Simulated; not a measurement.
# BGe+ (singlet): one geometry, many settings at distance Ge1–B2 = 4.037 Å

What do other methods and options give for BGe+ (singlet) at this geometry, and how long do they take?

Computed with an electronic-structure code, Gaussian basis. Level: the settings change from run to run.

25 further runs of the same task are left out: 18 that didn't finish, 7 set aside as unsound or not needed.

## (1) The geometry

The geometry derives from a PBE0/def2-TZVP stationary point (not a proven minimum). One bond is set to the value named and the two fragments are kept rigid. No spin-orbit coupling is included. The filled d shell of Ge may be among the frozen orbitals whatever the setting's name suggests; the logs give the count.

2 atoms, charge 1, spin multiplicity 1.

Atoms are counted from 1 here; the program's logs count them from 0.

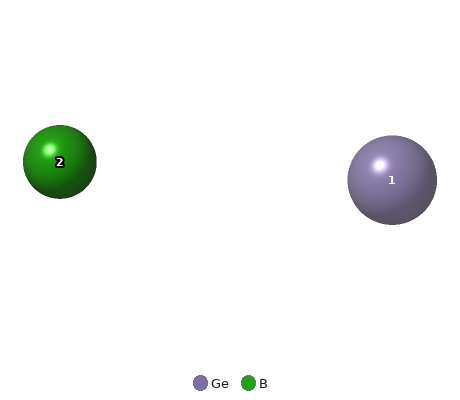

The geometry (germanium purple, boron green); atoms are numbered from 1 in the order of the file.

## (2) MP2 on RHF/def2-TZVP

in.yaml reads:

```yaml
crystal:
  periodic: [false, false, false]
  atoms:
    - {symbol: Ge, position_ang: [0.000000, 0.000000, 0.000000]}
    - {symbol: B, position_ang: [0.000000, 0.000000, 4.037000]}
basis:
  gaussian: {orbitals: def2-TZVP, fitting: {mean_field: def2-universal-jkfit}}
total_charge: 1
magnetization: {spin_polarized: false}
correlation: {method: mp2, electrons: outside_noble_gas}
output: {forces: true}
```

Run with:

```
> dft run in.yaml --threads 1 --pin off --events-out ev --progress --plain --max-ram 2393MiB
```

Output:

```text
Functional definition: HF
  name "HF"
  cite "Fock, Z. Phys. 61, 126 (1930) doi:10.1007/BF01340294"
  parent pbe
  exchange = exact_x
  correlation = 0
341 factors; integrals over basis functions are off by at most 2.7e-1 eV
mean field evaluation 1: about -57131.4679 eV, gradient 6.9e0 eV
mean field evaluation 2: about -57131.5830 eV, gradient 4.2e0 eV
mean field evaluation 4: about -57131.6042 eV, gradient 2.0e-1 eV
mean field evaluation 8: about -57131.1776 eV, gradient 7.1e0 eV
mean field -57131.60463422 eV, -2099.5477451152 hartree, gradient 1.9e-6 eV, S^2 0.000000; 2 other end points of the search recorded, 0 dependent functions left out; unrestricted orbitals would lower it
mean field evaluation 16: about -57131.8029 eV, gradient 8.1e0 eV
unrestricted determinant -57132.90754782 eV, -2099.5956263066 hartree, S^2 1.0270
15 core orbitals not correlated: weight in the atoms' cores, before any rotation towards them, 1.000 or more for the frozen orbitals, at most 0.000 for the correlated occupied ones
reference -57131.60463422 eV, -2099.5477451152 hartree; 3, 3 occupied and 61, 61 virtual orbitals, 341 factors
second order -3.06655720 eV of doubles, -0.00000000 eV of singles
the calculation of the forces begins
Total energy: -57134.67119143 eV, -2099.6604390138 hartree
Atom 0 at     0.000000     0.000000     0.000000 Å, force    -0.000000     0.000000     0.900528 eV/Å
Atom 1 at     0.000000     0.000000     4.037000 Å, force     0.000000    -0.000000    -0.900528 eV/Å
Dipole moment:    -0.000000     0.000000     1.100338 e Å
```

Run time: 1.4 s. Hardware: 1 thread of Arm Neoverse V2, shared host.

## (3) NEVPT2(6,6)/6-31G*

in.yaml reads:

```yaml
crystal:
  periodic: [false, false, false]
  atoms:
    - {symbol: Ge, position_ang: [0.000000, 0.000000, 0.000000]}
    - {symbol: B, position_ang: [0.000000, 0.000000, 4.037000]}
basis:
  gaussian: {orbitals: "6-31G*"}
total_charge: 1
correlation: {method: sc_nevpt2, electrons: valence, active_space: {window: {electrons: 6, orbitals: 6}}}
accuracy: high
```

Launched as before.

Output, cut to the lines that bear on the results:

```text
Functional definition: HF
  name "HF"
  cite "Fock, Z. Phys. 61, 126 (1930) doi:10.1007/BF01340294"
  parent pbe
[...]
759 factors; integrals over basis functions are off by at most 4.2e-9 eV
[...]
mean field -57123.70808386 eV, -2099.2575522418 hartree, gradient 1.4e-8 eV, S^2 0.000000; 8 other end points of the search recorded, 0 dependent functions left out; unrestricted orbitals would lower it
reference -57123.70808386 eV, -2099.2575522418 hartree; 18, 18 occupied and 32, 32 virtual orbitals, 759 factors
state -57125.80660065 eV, -2099.3346713116 hartree
state -57125.80660065 eV, -2099.3346713116 hartree; corrected -57131.83342254 eV, -2099.5561529306 hartree
Total energy: -57131.83342254 eV, -2099.5561529306 hartree
```

Run time: 3.5 s. Hardware: 1 thread of Arm Neoverse V2, shared host.

From the report: 104 determinants; active occupations 2.00, 1.89, 1.64, 0.36, 0.06, 0.06.

## (4) HF/cc-pVDZ

in.yaml reads:

```yaml
crystal:
  periodic: [false, false, false]
  atoms:
    - {symbol: Ge, position_ang: [0.000000, 0.000000, 0.000000]}
    - {symbol: B, position_ang: [0.000000, 0.000000, 4.037000]}
basis:
  gaussian: {orbitals: cc-pVDZ}
total_charge: 1
magnetization: {spin_polarized: false}
hamiltonian: {xc: hf}
output: {forces: true, orbitals: {seedname: orbitals}}
```

The command is unchanged.

Output, cut to the lines that bear on the results:

```text
Functional definition: HF
  name "HF"
  cite "Fock, Z. Phys. 61, 126 (1930) doi:10.1007/BF01340294"
  parent pbe
[...]
462 factors; integrals over basis functions are off by at most 2.3e-4 eV
[...]
mean field -57130.70617066 eV, -2099.5147271884 hartree, gradient 2.0e-5 eV, S^2 0.000000; 0 other end points of the search recorded, 0 dependent functions left out
[...]
reference -57130.70617066 eV, -2099.5147271884 hartree; 18, 18 occupied and 23, 23 virtual orbitals, 462 factors
Total energy: -57130.70617066 eV, -2099.5147271884 hartree
Atom 0 at     0.000000     0.000000     0.000000 Å, force     0.000000     0.000000     0.883463 eV/Å
Atom 1 at     0.000000     0.000000     4.037000 Å, force    -0.000000    -0.000000    -0.883463 eV/Å
Dipole moment:    -0.000000    -0.000000     1.768234 e Å
```

Wall time 0.48 s (1 thread of Arm Neoverse V2, shared host).

## (5) CCSDT(Q) on RHF/cc-pVDZ

in.yaml reads:

```yaml
crystal:
  periodic: [false, false, false]
  atoms:
    - {symbol: Ge, position_ang: [0.000000, 0.000000, 0.000000]}
    - {symbol: B, position_ang: [0.000000, 0.000000, 4.037000]}
basis:
  gaussian: {orbitals: cc-pVDZ, fitting: {mean_field: def2-universal-jkfit}}
total_charge: 1
magnetization: {spin_polarized: false}
correlation: {method: ccsdt_q, electrons: outside_noble_gas}
```

Launched as before.

Output, cut to the lines that bear on the results:

```text
Functional definition: HF
  name "HF"
  cite "Fock, Z. Phys. 61, 126 (1930) doi:10.1007/BF01340294"
  parent pbe
[...]
341 factors; integrals over basis functions are off by at most 4.2e-2 eV
[...]
mean field -57130.70508793 eV, -2099.5146873986 hartree, gradient 3.5e-7 eV, S^2 0.000000; 4 other end points of the search recorded, 0 dependent functions left out; unrestricted orbitals would lower it
[...]
determinant -57130.70508793 eV, -2099.5146873986 hartree, with singles and doubles -57134.77230560 eV, -2099.6641548910 hartree
determinant -57129.55502105 eV, -2099.4724232205 hartree, with singles and doubles -57133.57573074 eV, -2099.6201815762 hartree
determinant -57129.12711856 eV, -2099.4566980940 hartree, with singles and doubles -57132.54739104 eV, -2099.5823907893 hartree
unrestricted determinant -57132.02067256 eV, -2099.5630342422 hartree, S^2 1.0215
15 core orbitals not correlated: weight in the atoms' cores, before any rotation towards them, 1.000 or more for the frozen orbitals, at most 0.000 for the correlated occupied ones
reference -57130.70508793 eV, -2099.5146873986 hartree; 3, 3 occupied and 23, 23 virtual orbitals, 341 factors
second order -2.65260908 eV of doubles, -0.00000000 eV of singles
cycle   1  -3.30765165 eV  change   -6.8e-1 eV  update   1.7e-1
[...]
cycle  30  -4.33245029 eV  change   -2.4e-7 eV  update   6.0e-7
perturbative correction -0.01735278 eV, -0.0006377027 hartree
WARN: these amplitudes may be one of several solutions (largest doubles amplitude 0.50, level shift 0.12 eV)
Total energy: -57135.05489099 eV, -2099.6745397128 hartree
```

Run time: 3.3 s. Hardware: 1 thread of Arm Neoverse V2, shared host.

From the report: correlation -4.3498 eV; T1 0.113; largest double amplitude 0.50. The report flags that the cluster equations may have other roots.

## (6) CISDT/cc-pVDZ

in.yaml reads:

```yaml
crystal:
  periodic: [false, false, false]
  atoms:
    - {symbol: Ge, position_ang: [0.000000, 0.000000, 0.000000]}
    - {symbol: B, position_ang: [0.000000, 0.000000, 4.037000]}
basis:
  gaussian: {orbitals: cc-pVDZ}
total_charge: 1
correlation: {active_space: {ras: {orbitals: [3, 0, 23], electrons: 6, max_holes: 3, max_particles: 3}, fixed_orbitals: true}}
accuracy: high
output: {forces: true}
```

Same command.

Output, cut to the lines that bear on the results:

```text
Functional definition: HF
  name "HF"
  cite "Fock, Z. Phys. 61, 126 (1930) doi:10.1007/BF01340294"
  parent pbe
[...]
734 factors; integrals over basis functions are off by at most 4.4e-9 eV
[...]
mean field -57130.70616745 eV, -2099.5147270702 hartree, gradient 1.5e-8 eV, S^2 0.000000; 4 other end points of the search recorded, 0 dependent functions left out
reference -57130.70616745 eV, -2099.5147270702 hartree; 18, 18 occupied and 23, 23 virtual orbitals, 734 factors
state -57134.58385436 eV, -2099.6572294359 hartree
[...]
Total energy: -57134.58385436 eV, -2099.6572294359 hartree
Atom 0 at     0.000000     0.000000     0.000000 Å, force     0.000000    -0.000000     0.728758 eV/Å
Atom 1 at     0.000000     0.000000     4.037000 Å, force     0.000000     0.000000    -0.728758 eV/Å
Dipole moment:    -0.000000    -0.000000     0.640473 e Å
```

Wall time 2 s (1 thread of Arm Neoverse V2, shared host).

From the report: 29,794 determinants.

## (7) CCSD/cc-pVDZ

in.yaml reads:

```yaml
crystal:
  periodic: [false, false, false]
  atoms:
    - {symbol: Ge, position_ang: [0.000000, 0.000000, 0.000000]}
    - {symbol: B, position_ang: [0.000000, 0.000000, 4.037000]}
basis:
  gaussian: {orbitals: cc-pVDZ}
total_charge: 1
magnetization: {spin_polarized: true, initial_magnetization: 0}
hamiltonian: {xc: {name: PBE0}}
correlation: {method: ccsd, electrons: outside_noble_gas}
scf: {lower_state_search: full}
output: {forces: true}
```

The command is unchanged.

Output, cut to the lines that bear on the results:

```text
Functional definition: PBE0
  name "PBE0"
  cite "Adamo & Barone, J. Chem. Phys. 110, 6158 (1999) doi:10.1063/1.478522"
  cite "Perdew, Burke & Ernzerhof, Phys. Rev. Lett. 77, 3865 (1996) doi:10.1103/PhysRevLett.77.3865"
  parent pbe
[...]
462 factors; integrals over basis functions are off by at most 2.3e-4 eV
[...]
mean field -57170.74155192 eV, -2100.9860003127 hartree, gradient 3.6e-6 eV, S^2 1.008432; 20 other end points of the search recorded, 0 dependent functions left out
15 core orbitals not correlated: weight in the atoms' cores, before any rotation towards them, 1.000 or more for the frozen orbitals, at most 0.000 for the correlated occupied ones
reference -57131.58809630 eV, -2099.5471373577 hartree; 3, 3 occupied and 23, 23 virtual orbitals, 462 factors
second order -2.07248727 eV of doubles, -0.14900263 eV of singles
cycle   1  -2.58097912 eV  change   -7.5e-1 eV  update   9.1e-2
[...]
cycle  34  -3.25252885 eV  change    2.6e-8 eV  update   1.3e-8
WARN: the results are in doubt because among natural orbitals full CI differs from the method by +0.136 eV
[...]
Total energy: -57134.84062515 eV, -2099.6666655885 hartree
Atom 0 at     0.000000     0.000000     0.000000 Å, force     0.000000    -0.000000     0.507117 eV/Å
Atom 1 at     0.000000     0.000000     4.037000 Å, force    -0.000000    -0.000000    -0.507117 eV/Å
Dipole moment:     0.000000     0.000000     0.452413 e Å
In doubt: among natural orbitals full CI differs from the method by +0.136 eV
```

It took 12 s on 1 thread of Arm Neoverse V2, shared host.

From the report: ⟨S²⟩ of the determinant 1.008 (pure singlet: 0.00); correlation -3.2525 eV; T1 0.050; largest double amplitude 0.12. The determinant is far from a pure spin state, so its energy mixes those of several spin states (harmless only where they are near-degenerate, as at dissociation). The orbitals are Kohn-Sham ones, so correlation energy and T1 don't compare with those on Hartree-Fock orbitals. Mind the lines of doubt at the end of the log.

## (8) CASCI(6,4)/6-31G

in.yaml reads:

```yaml
crystal:
  periodic: [false, false, false]
  atoms:
    - {symbol: Ge, position_ang: [0.000000, 0.000000, 0.000000]}
    - {symbol: B, position_ang: [0.000000, 0.000000, 4.037000]}
basis:
  gaussian: {orbitals: 6-31G}
total_charge: 1
correlation: {active_space: {window: {electrons: 6, orbitals: 4}, fixed_orbitals: true, states: [{multiplicity: 1, weights: [1, 1, 1, 1]}], root: 2}}
accuracy: high
```

Same command.

Output, cut to the lines that bear on the results:

```text
Functional definition: HF
  name "HF"
  cite "Fock, Z. Phys. 61, 126 (1930) doi:10.1007/BF01340294"
  parent pbe
[...]
583 factors; integrals over basis functions are off by at most 6.4e-9 eV
[...]
mean field -57122.49228472 eV, -2099.2128724476 hartree, gradient 1.2e-8 eV, S^2 0.000000; 8 other end points of the search recorded, 0 dependent functions left out
reference -57122.49228472 eV, -2099.2128724476 hartree; 18, 18 occupied and 20, 20 virtual orbitals, 583 factors
state -57123.38970420 eV, -2099.2458520052 hartree
state -57121.12660127 eV, -2099.1626845065 hartree
state -57116.45627057 eV, -2098.9910530189 hartree
state -57113.82638278 eV, -2098.8944064253 hartree
Total energy: -57116.45627057 eV, -2098.9910530189 hartree
```

It took 0.75 s on 1 thread of Arm Neoverse V2, shared host.

From the report: 16 determinants; active occupations (of the averaged states) 1.78, 1.74, 1.48, 1.00.

## (9) MP2 on RHF/cc-pVDZ

in.yaml reads:

```yaml
crystal:
  periodic: [false, false, false]
  atoms:
    - {symbol: Ge, position_ang: [0.000000, 0.000000, 0.000000]}
    - {symbol: B, position_ang: [0.000000, 0.000000, 4.037000]}
basis:
  gaussian: {orbitals: cc-pVDZ, point_charges: [{charge: -1.00, position_ang: [3.371, 0.700, 0.862]}]}
total_charge: 1
magnetization: {spin_polarized: false}
correlation: {method: mp2, electrons: valence}
```

Launched as before.

Output, cut to the lines that bear on the results:

```text
Functional definition: HF
  name "HF"
  cite "Fock, Z. Phys. 61, 126 (1930) doi:10.1007/BF01340294"
  parent pbe
[...]
462 factors; integrals over basis functions are off by at most 2.3e-4 eV
[...]
mean field -57134.53761588 eV, -2099.6555302031 hartree, gradient 8.8e-6 eV, S^2 0.000000; 3 other end points of the search recorded, 0 dependent functions left out; unrestricted orbitals would lower it
[...]
unrestricted determinant -57136.22087615 eV, -2099.7173888770 hartree, S^2 1.0200
10 core orbitals not correlated: weight in the atoms' cores, before any rotation towards them, 1.000 or more for the frozen orbitals, at most 0.000 for the correlated occupied ones
reference -57134.53761588 eV, -2099.6555302031 hartree; 8, 8 occupied and 23, 23 virtual orbitals, 462 factors
second order -3.19161112 eV of doubles, -0.00000000 eV of singles
Total energy: -57137.72922701 eV, -2099.7728197486 hartree
```

Run time: 0.78 s. Hardware: 1 thread of Arm Neoverse V2, shared host.

## (10) CASSCF(2,4)/6-31G

in.yaml reads:

```yaml
crystal:
  periodic: [false, false, false]
  atoms:
    - {symbol: Ge, position_ang: [0.000000, 0.000000, 0.000000]}
    - {symbol: B, position_ang: [0.000000, 0.000000, 4.037000]}
basis:
  gaussian: {orbitals: 6-31G}
total_charge: 1
hamiltonian: {pseudopotentials: {relativity: scalar}}
correlation: {active_space: {window: {electrons: 2, orbitals: 4}, states: [{multiplicity: 1, weights: [0.5, 0.5]}], root: 1}}
output: {forces: true}
```

Launched as before.

Output, cut to the lines that bear on the results:

```text
Functional definition: HF
  name "HF"
  cite "Fock, Z. Phys. 61, 126 (1930) doi:10.1007/BF01340294"
  parent pbe
[...]
601 factors; integrals over basis functions are off by at most 2.0e-7 eV
[...]
mean field -57595.46728993 eV, -2116.5943832949 hartree, gradient 9.8e-7 eV, S^2 0.000000; 12 other end points of the search recorded, 0 dependent functions left out
reference -57595.46728993 eV, -2116.5943832949 hartree; 18, 18 occupied and 20, 20 virtual orbitals, 601 factors
state -57596.63360154 eV, -2116.6372444563 hartree
state -57596.58428332 eV, -2116.6354320449 hartree
[...]
Total energy: -57596.58428332 eV, -2116.6354320449 hartree
Relativity: scalar
Atom 0 at     0.000000     0.000000     0.000000 Å, force    -0.000000    -0.000000     0.380155 eV/Å
Atom 1 at     0.000000     0.000000     4.037000 Å, force     0.000000     0.000000    -0.380155 eV/Å
Dipole moment:    -0.000000    -0.000000    -0.041474 e Å
```

Wall time 13 s (1 thread of Arm Neoverse V2, shared host).

From the report: 16 determinants; active occupations (of the averaged states) 1.17, 0.50, 0.32, 0.00.

## (11) All runs side by side

Where basis and cores are those of an earlier FCI/cc-pVDZ run (-57135.0530 eV), and the state is the same kind, the miss against it is given. † marks a result that the program doubts.

```csv
level,correlated,functions,energy (eV),from FCI (meV),time
MP2 on RHF/def2-TZVP,outside noble gas,79,-57134.6712,,1.4 s
"NEVPT2(6,6)/6-31G*",valence,50,-57131.8334,,3.5 s
HF/cc-pVDZ,,41,-57130.7062,4346.8,0.48 s
CCSDT(Q) on RHF/cc-pVDZ †,outside noble gas,41,-57135.0549,-1.9,3.3 s
CISDT/cc-pVDZ,outside noble gas,41,-57134.5839,469.1,2 s
CCSD/cc-pVDZ (on PBE0 orbitals) †,outside noble gas,41,-57134.8406,212.4,12 s
"CASCI(6,4)/6-31G (excited root 2 of an average)",,38,-57116.4563,,0.75 s
MP2 on RHF/cc-pVDZ (beside a point charge),valence,41,-57137.7292,,0.78 s
"CASSCF(2,4)/6-31G (excited root 1 of an average, relativity set)",,38,-57596.5843,,13 s
```

## (12) Outcome

| quantity | value |
| --- | --- |
| runs | 9 |
| quickest | HF/cc-pVDZ, 0.48 s |
| slowest | CASSCF(2,4)/6-31G (excited root 1 of an average, relativity set), 13 s |

Total energies in different bases, with other cores or another treatment of relativity can't be set against each other. CASSCF(2,4)/6-31G (excited root 1 of an average, relativity set) took 27 times as long as HF/cc-pVDZ; the jobs differ in more than the method. Among the correlated runs with a miss given, it spans -2 to +469 meV. Hartree-Fock, CASSCF and CASCI lack dynamic correlation by design. Cores frozen from Kohn-Sham orbitals shift the total energy.
